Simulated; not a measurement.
Ti₃Cu₄N₃: geometry relaxation (part 4 of 4)

Continued. System: Ti₃Cu₄N₃ (interface cell, 30 atoms in the cell). Method: DFT PBE, scalar-relativistic, plane waves, PAW, no spin polarisation; cutoff 420 eV, 9×9×2 k-mesh, Gaussian smearing of 0.1 eV. The structure derives from an entry of the Crystallography Open Database. It belongs to a series of runs on one base structure; here: film shifted by (0, 0) in the plane.

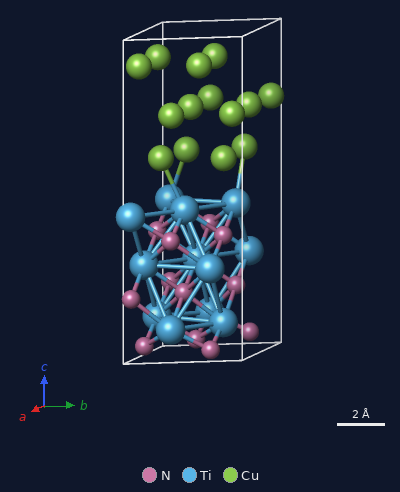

The geometry at step 16 of the log (ball-and-stick view of the cell of the calculation, seen slightly off an axis).

Remarks:

The cell holds an odd number of electrons but the run has no spin polarisation.

Timing: a run of the PBE cell relaxation behind this took 25 min of wall time on 8 threads of Intel Xeon 6975P-C (Granite Rapids). Shared host; development build.
